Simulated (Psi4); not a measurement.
# BHLYP/6-311+G(d,p) run of PF3 (phosphorus trifluoride)

Aim: the energy change on altering one bond length of PF3 (phosphorus trifluoride) at BHLYP/6-311+G**, from 2 runs. 

Program for the calculation: Psi4 1.11.

3 further runs of the same task are left out: 3 that didn't finish.

**Experimental background.**

NIST CCCBDB quotes, for the gas: dipole moment 1.03 D.

The runs below are set against these values where they give the same quantity.

## 1. The system as given

PF3: 4 atoms, total charge 0, spin state singlet. As SMILES, `FP(F)F`. Geometry: relaxed at PBE0-D4/def2-TZVP.

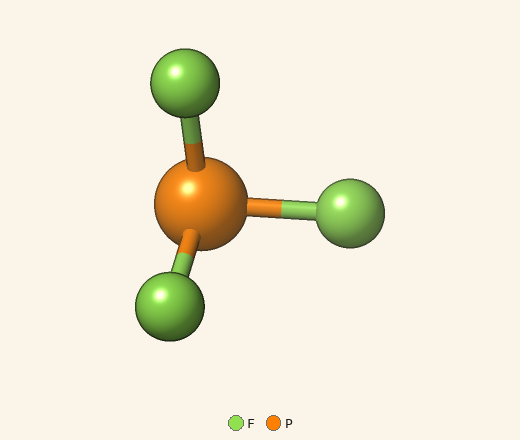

The structure, seen from a chosen angle (fluorine green, phosphorus orange).

## 2. Energy and gradient at BHLYP/6-311+G(d,p)

Input file f3p.dat:

```
memory 1600 MB

molecule {
  0 1
  F      0.834400    -0.663200     0.874500
  P     -0.297500     0.314600     0.392300
  F     -1.061900    -0.696500    -0.536900
  F      0.525000     1.045200    -0.730000
  symmetry c1
}

set puream true
set e_convergence 1e-09
set d_convergence 1e-08
set scf_type pk
set dft_radial_points 99
set dft_spherical_points 590

e_tot, wfn = gradient("bhhlyp/6-311+G**", return_wfn=True)
oeprop(wfn, "QUADRUPOLE", "MAYER_INDICES", "LOWDIN_CHARGES", title="BHHLYP")
print_variables()
```

The run is started by

```bash
psi4 -i f3p.dat -o f3p.out -n 1
```

f3p.out, shortened:

```text
[...]
  Running in c1 symmetry.
[...]
  Nuclear repulsion =  190.762092500676346
[...]
  Multiplicity = 1
[...]
  Nalpha       = 21
  Nbeta        = 21
[...]
    Number of basis functions: 96
[...]
   @RKS iter   1:  -640.86042917474867   -2.90591e-01   6.17385e-03 ADIIS/DIIS
[...]
   @RKS iter  10:  -640.95432790330551   -1.02318e-11   3.47876e-09 DIIS
[...]
    Orbital Energies [Eh]
    ---------------------
    Doubly Occupied:
       1A    -78.351539     2A    -25.355501     3A    -25.355493
       4A    -25.355474     5A     -7.085258     6A     -5.146836
       7A     -5.146835     8A     -5.140676     9A     -1.463832
      10A     -1.408702    11A     -1.408679    12A     -0.793439
      13A     -0.672368    14A     -0.672361    15A     -0.642686
      16A     -0.599806    17A     -0.599802    18A     -0.558144
      19A     -0.558133    20A     -0.544145    21A     -0.400193
[...]
  @RKS Final Energy:  -640.95432790330551
   => Energetics <=
    Nuclear Repulsion Energy =            190.7620925006763457
    One-Electron Energy =               -1268.6616231744724246
    Two-Electron Energy =                 465.1656393720191431
    DFT Exchange-Correlation Energy =     -28.2204366015285402
    Empirical Dispersion Energy =           0.0000000000000000
    VV10 Nonlocal Energy =                  0.0000000000000000
    Total Energy =                       -640.9543279033055114
[...]
  -Total Gradient:
     Atom            X                  Y                   Z
    ------   -----------------  -----------------  -----------------
       1       -0.003728685212     0.003310871158    -0.000625080515
       2        0.005014104249    -0.005257121364    -0.006555510366
       3        0.001569826476     0.003398996560     0.003289317391
       4       -0.002873781074    -0.001486293703     0.003895507370
[...]
 Multipole Moments:
 ------------------------------------------------------------------------------------
     Multipole            Electronic (a.u.)      Nuclear  (a.u.)        Total (a.u.)
 ------------------------------------------------------------------------------------
 L = 1.  Multiply by 2.5417464519 to convert [e a0] to [Debye]
 Dipole X            :         -0.1512396           -0.1588038           -0.3100435
 Dipole Y            :          0.1600903            0.1679184            0.3280086
 Dipole Z            :          0.1996608            0.2094209            0.4090817
 Magnitude           :                                                    0.6091506
 L = 2.  Multiply by 1.3450342976 to convert [e a0^2] to [Debye ang]
 Quadrupole XX       :        -93.0930612           71.9470256          -21.1460356
 Quadrupole XY       :        -19.1760089           18.8941626           -0.2818464
[...]
```

It took 21 s on 1 thread of Intel Xeon Platinum 8259CL at 2.50GHz (Skylake/Cascade Lake), shared host; peak memory 0.85 GiB.

## 3. The distorted shape, same level

Input file job.json:

```json
{
 "schema_name": "qcschema_input",
 "schema_version": 1,
 "molecule": {
  "schema_name": "qcschema_molecule",
  "schema_version": 2,
  "symbols": ["F", "P", "F", "F"],
  "geometry": [0.79959604, -1.94361922, 2.713042, -1.33938496, -0.09584502, 1.80181607, -2.78389161, -2.0065471, 0.04588255, 0.99210622, 1.97514175, -1.37950007],
  "molecular_charge": 0,
  "molecular_multiplicity": 1,
  "fix_symmetry": "c1",
  "fix_com": true,
  "fix_orientation": true
 },
 "driver": "gradient",
 "model": {
  "method": "bhhlyp",
  "basis": "6-311+G**"
 },
 "keywords": {
  "puream": true,
  "e_convergence": 1e-09,
  "d_convergence": 1e-08,
  "scf_type": "pk",
  "dft_radial_points": 99,
  "dft_spherical_points": 590,
  "scf_properties": ["MULLIKEN_CHARGES", "MAYER_INDICES", "DIPOLE"]
 }
}
```

The run is started by

```bash
psi4 --qcschema job.json -n 1 --memory 1600MB
```

stdout, shortened:

```text
[...]
  Running in c1 symmetry.
[...]
  Nuclear repulsion =  167.921158510690418
[...]
  Multiplicity = 1
[...]
  Nalpha       = 21
  Nbeta        = 21
[...]
    Number of basis functions: 96
[...]
   @RKS iter   1:  -640.64505679932620   -5.83714e-01   7.67369e-03 ADIIS/DIIS
[...]
   @RKS iter  13:  -640.84563832427875   -4.27463e-11   8.57101e-09 DIIS
[...]
  @RKS Final Energy:  -640.84563832427875
   => Energetics <=
    Nuclear Repulsion Energy =            167.9211585106904181
    One-Electron Energy =               -1222.8637838355832628
    Two-Electron Energy =                 442.2167490792546118
    DFT Exchange-Correlation Energy =     -28.1197620786406652
    Empirical Dispersion Energy =           0.0000000000000000
    VV10 Nonlocal Energy =                  0.0000000000000000
    Total Energy =                       -640.8456383242787524
[...]
 Multipole Moments:
 ------------------------------------------------------------------------------------
     Multipole            Electronic (a.u.)      Nuclear  (a.u.)        Total (a.u.)
 ------------------------------------------------------------------------------------
 L = 1.  Multiply by 2.5417464519 to convert [e a0] to [Debye]
 Dipole X            :         27.7789106          -29.0204786           -1.2415679
 Dipole Y            :         18.6594553          -19.2128964           -0.5534412
 Dipole Z            :        -37.7606540           39.4420614            1.6814074
 Magnitude           :                                                    2.1621560
[...]
  Mulliken Charges: (a.u.)
   Center  Symbol    Alpha    Beta     Spin     Total
       1     F     4.58337  4.58337  0.00000 -0.16675
       2     P     7.05662  7.05662  0.00000  0.88677
       3     F     4.58340  4.58340  0.00000 -0.16681
       4     F     4.77661  4.77661  0.00000 -0.55321
   Total alpha = 21.00000, Total beta = 21.00000, Total charge = -0.00000
  Mayer Bond Indices:
[...]
  -Total Gradient:
     Atom            X                  Y                   Z
    ------   -----------------  -----------------  -----------------
       1        0.010296768207    -0.011706801560     0.005327527495
       2       -0.043068309631    -0.013856768728     0.058248535355
       3       -0.007812729812    -0.012052534893    -0.008161771960
       4        0.040606183597     0.037604825847    -0.055443530466
[...]
```

The result, in JSON:

```text
{
 "driver": "gradient",
 "model": {
  "method": "bhhlyp",
  "basis": "6-311+G**"
 },
 "success": true,
 "return_result": [0.010296768206541629, -0.011706801560246227, 0.005327527494798222, -0.043068309630912995, -0.01385676872784991, 0.05824853535461018, -0.007812729811640107, -0.012052534892523448, -0.008161771959532618, 0.040606183596691214, 0.0376048258465211, -0.05544353046590898],
 "properties": {
  "calcinfo_nbasis": 96,
  "calcinfo_nmo": 96,
  "calcinfo_nalpha": 21,
  "calcinfo_nbeta": 21,
  "calcinfo_natom": 4,
  "nuclear_repulsion_energy": 167.92115851069042,
  "return_energy": -640.8456383242788,
  "return_gradient": [0.010296768206541629, -0.011706801560246227, 0.005327527494798222, -0.043068309630912995, -0.01385676872784991, 0.05824853535461018, -0.007812729811640107, -0.012052534892523448, -0.008161771959532618, 0.040606183596691214, 0.0376048258465211, -0.05544353046590898],
  "scf_one_electron_energy": -1222.8637838355833,
  "scf_two_electron_energy": 442.2167490792546,
  "scf_xc_energy": -28.119762078640665,
  "scf_dipole_moment": [-1.241567914303701, -0.5534411557338395, 1.6814073824759816],
  "scf_total_energy": -640.8456383242788,
  "scf_total_gradient": [0.010296768206541629, -0.011706801560246227, 0.005327527494798222, -0.043068309630912995, -0.01385676872784991, 0.05824853535461018, -0.007812729811640107, -0.012052534892523448, -0.008161771959532618, 0.040606183596691214, 0.0376048258465211, -0.05544353046590898],
  "scf_iterations": 13
 }
}
```

Run time: 18 s. Hardware: 1 thread of Intel Xeon Platinum 8259CL at 2.50GHz (Skylake/Cascade Lake), shared host; peak memory 0.83 GiB.

## 4. Summary of results

Level: BHLYP/6-311+G**.

```
                                                         quantity          value
                                        first shape: total energy  -640.95433 Eh
                                       first shape: dipole moment         1.55 D
                                         first shape: HOMO energy      -10.89 eV
                                         first shape: LUMO energy        0.21 eV
                                       first shape: HOMO–LUMO gap       11.10 eV
                            first shape: largest force on an atom     0.503 eV/Å
                                    distorted shape: total energy  -640.84564 Eh
                                   distorted shape: dipole moment         5.50 D
                                     distorted shape: HOMO energy      -11.00 eV
                                     distorted shape: LUMO energy       -3.29 eV
                                   distorted shape: HOMO–LUMO gap        7.71 eV
                        distorted shape: largest force on an atom     4.028 eV/Å
energy change with the P2–F4 bond stretched from 1.572 to 2.357 Å       2.958 eV
```

What this shows: With the P2–F4 bond stretched from 1.572 to 2.357 Å the energy rises by 2.96 eV (68 kcal/mol). The first shape isn't relaxed at this level, so the change isn't measured from a minimum. The largest force (first shape) is 0.50 eV/Å: the shape isn't a stationary point for this species at this level. Experiment gives 1.03 D for the dipole moment (NIST CCCBDB), so the computed value is 0.52 D (50 %) too high. Mulliken charges (distorted shape) run from -0.55 on F4 to +0.89 on P2; in a basis this large or diffuse they mean little.
